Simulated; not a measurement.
# KF: which phonons feel the volume

Carobbiite (KF, space group Fm3̄m, No. 225); a = 5.162 Å. Phonons computed with LDA from force constants that density-functional perturbation theory gave on 4 × 4 × 4 wavevectors (a plane-wave cutoff of 420 eV and 8 × 8 × 8 k-points).

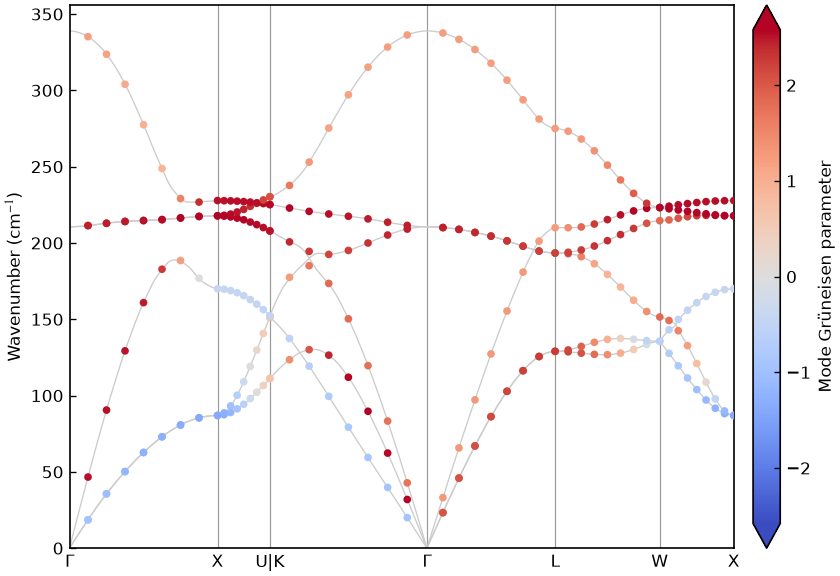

The Grüneisen parameter of a mode, −d ln ω / d ln V, tells how its frequency responds to a change of volume; here it comes from phonons at 98.5 and 101.5 % of the volume. Apart from Γ itself it runs on this path from −1.39 (at X, 87.0 cm⁻¹) to 2.63 (between Γ and K, about 25 % of the way from Γ, 62.3 cm⁻¹). 23 % of the points are negative: these modes stiffen as the crystal expands, and where they dominate, at low temperature, they can make it contract on heating.

Measured cost: 46 s on 4 threads of Arm Neoverse V1, shared host (DFPT phonons, LDA, KF, 2 atoms, k-mesh 8×8×8, cutoff 420 eV, q-mesh 4×4×4).
